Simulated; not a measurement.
# Magnetic order in a calculation of MnO

MnO (space group Cmc2₁, No. 36). Collinear spins, r²SCAN+U. Red arrows stand for moments up, blue ones for moments down; the arrows' direction in space is only a way to draw them. Other atoms are drawn small. Thin lines mark a cell that repeats in the calculation.

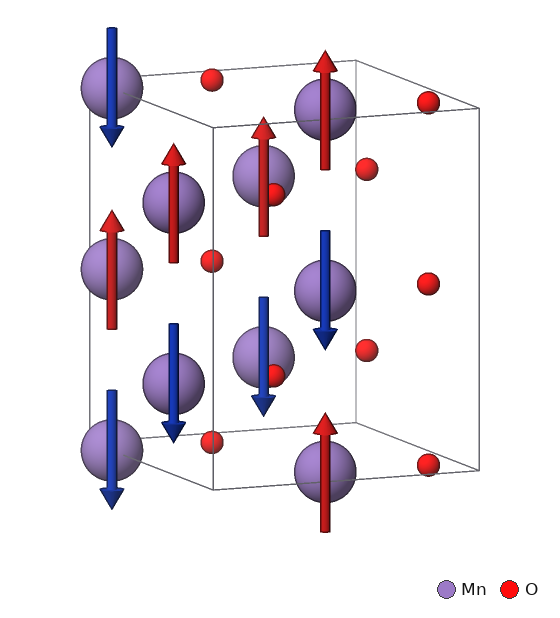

The Mn atoms carry 4.07 μB each, as the program attributes them to the atoms. Counted once each, as many moments point up as down, so the order is antiferromagnetic; the picture shows some atoms more than once. Whether this order is the lowest in energy takes runs of other orders to tell.

The run (SCF, r2SCAN+U, spin-polarised, MnO, 16 atoms, k-mesh 4×4×4, cutoff 500 eV) took 83 s on 4 threads of Arm Neoverse V1, shared host.
